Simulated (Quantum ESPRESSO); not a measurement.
Consider CdPS3 (R3).

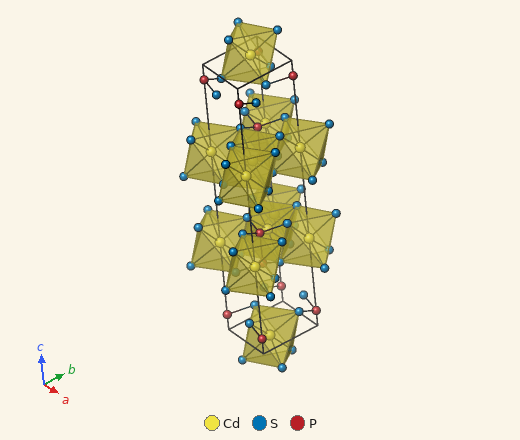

The structure (cadmium yellow, sulfur blue, phosphorus red). Some periodic images of atoms are drawn too.

```cif
data_structure
_symmetry_space_group_name_H-M 'P 1'
_symmetry_Int_Tables_number 1
_cell_length_a 7.4242
_cell_length_b 7.4242
_cell_length_c 7.4242
_cell_angle_alpha 49.564
_cell_angle_beta 49.564
_cell_angle_gamma 49.564
_cell_volume 217.95
loop_
_atom_site_label
_atom_site_type_symbol
_atom_site_fract_x
_atom_site_fract_y
_atom_site_fract_z
_atom_site_occupancy
Cd1 Cd 0.67131 0.67131 0.67131 1
Cd2 Cd 0.32910 0.32910 0.32910 1
S3 S 0.60610 0.90490 0.23030 1
S4 S 0.90490 0.23030 0.60610 1
S5 S 0.23030 0.60610 0.90490 1
S6 S 0.39650 0.09870 0.76510 1
S7 S 0.09870 0.76510 0.39650 1
S8 S 0.76510 0.39650 0.09870 1
P9 P 0.94237 0.94237 0.94237 1
P10 P 0.05667 0.05667 0.05667 1
```

Absorber: atom 9, with 3 S at 2.02 Å (pyramidal, site symmetry 3). Method: Quantum ESPRESSO XSpectra, LDA, full core hole (charged cell), 10-atom cell with 6.2 Å between holes, 5×5×5 k points, dipole transitions, Lorentzian half width 0.3 eV up to 4 eV, rising linearly to 2.5 eV at 25 eV (counted from xe0, 0.6 eV below the zero used here).

**Question.** What does the P K edge look like?

Main maxima up to 24 eV above the zero (height): 1.5 eV (4.12), 3.5 eV (1.34) and 6.9 eV (0.90). A K edge sees empty p states on the absorber. The total-energy difference plus the lowest empty eigenvalue puts the zero at 2149.89 eV. One term is added: -15.84 eV, since the hole is spin-paired here and a spin-polarised one costs that much less in the free atom (computed apart). The photon energy is then 2134.05 eV. The functional and the charged cell's background leave an error in such absolute values: in the free atom LDA prices this hole 8.5 eV below PBE (computed apart), and PBE is itself good to a few eV.

The P K spectrum (energy from the lowest empty level; intensity scaled to a mean of 1 over the first 20 eV; the points at xe0, where the cut of filled states can leave a spike, are interpolated; polarised curves are means over the symmetry-equivalent atoms):

```
E (eV)  isotropic  ε ⊥ c  ε ∥ c
  -2.0       0.07   0.07   0.08
  -0.5       0.22   0.19   0.27
   1.0       2.45   2.11   3.13
   2.5       1.51   1.79   0.95
   4.0       0.88   1.13   0.39
   5.5       0.66   0.65   0.67
   7.0       0.90   0.95   0.80
   8.5       0.75   0.75   0.76
  10.0       0.80   0.81   0.78
  11.5       0.77   0.75   0.80
  13.0       0.74   0.72   0.78
  14.5       0.76   0.75   0.77
  16.0       0.77   0.77   0.77
  17.5       0.76   0.77   0.75
  19.0       0.73   0.75   0.70
  20.5       0.71   0.74   0.65
  22.0       0.70   0.73   0.63
  23.5       0.70   0.73   0.62
  25.0       0.68   0.72   0.60
  26.5       0.65   0.69   0.57
  28.0       0.62   0.65   0.56
  29.5       0.60   0.62   0.55
  31.0       0.58   0.60   0.54
```

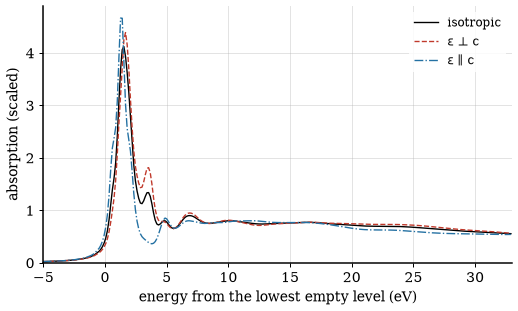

The P K edge.

The crystal has 2 inequivalent P sites and not all are shown here, while a measurement adds them all. The holes are only 6.2 Å apart, so the shape is probably not converged with cell size; no larger cell was run here. The structure is a published determination, not relaxed.

What the underlying runs cost (LDA, CdPS3, 10 atoms, cutoff 40 Ry), on shared hosts:

| program | run | k-mesh | core hole | hardware | wall time |
| --- | --- | --- | --- | --- | --- |
| Quantum ESPRESSO's pw.x | SCF | 5×5×5 | – | 4 MPI ranks of Arm Neoverse V2 | 54 s |
| Quantum ESPRESSO's pw.x | SCF | 4×4×4 | FCH | 4 MPI ranks of Arm Neoverse V2 | 37 s |
| Quantum ESPRESSO's xspectra.x | a stored spectrum broadened anew | 5×5×5 | FCH | 1 thread of Arm Neoverse V2 | 3.5 s |

Each time is that of one step. Some steps read the files of earlier runs, which need not all be listed here.

[Banner, clock and machine lines of the logs are left out without a mark of their own.]

[Logs are printed without paths, hosts, clocks, repeated set-up lines and the standing remarks that a program may print on its own settings, such as how far it seeks lower states.]

[Hosts, paths, dates, database ids (printed as entryN), source tags and the programs' standing remarks are cut or masked in the printed files.]

[Lists of maxima count a maximum above −3 eV only where it reaches 4 % of the highest in the window and stands out from its surroundings by 2 % of it (1.5 % where it reaches 55 %); shoulders and weaker maxima are passed over, and of the rest the first, up to two pre-edge ones and the few strongest are named.]

[This study's Quantum ESPRESSO runs used version 7.5.]
